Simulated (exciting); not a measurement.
```
Li
1.0
     2.95888    0.00000    0.00000
    -0.95894    2.82145    0.00000
    -1.01075   -1.40033    2.58841
Li
1
Direct
  0.00000 0.00000 0.00000
```

Space group P-1.

Method: Kohn-Sham DFT of a periodic cell, BLYP, all-electron LAPW+lo, shipped species files in exciting sodium.

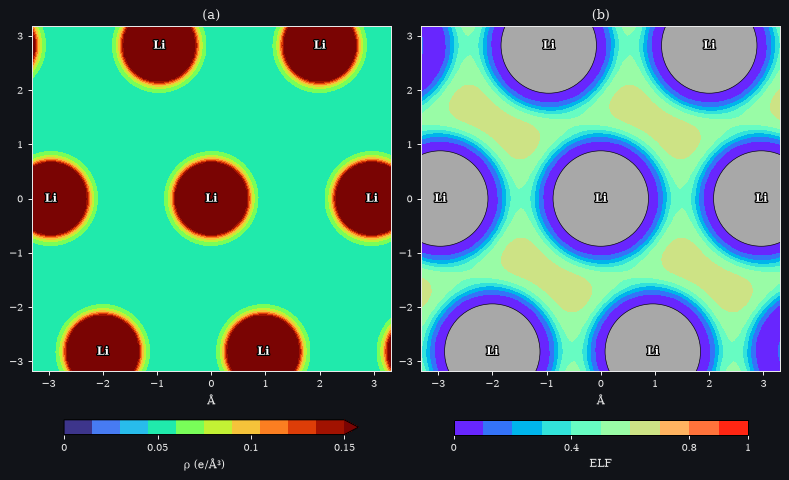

Li. (a) total electron density; (b) ELF on the (001) plane of the conventional cell. Grey discs cover the atomic cores in the ELF map.

The calculation treats all electrons.

> Describe what can be read from this map.

Atoms in the plane: Li.
Li–Li (2.98 Å): ρ is about 0.05 e/Å³ halfway; the ELF reaches about 0.50 near the midpoint.
Between the atoms the lowest density in this plane is 0.05 e/Å³.

The exciting run behind this took 42 s of wall time on one thread of Arm Neoverse V2. The host was shared with other jobs, which can slow a run.
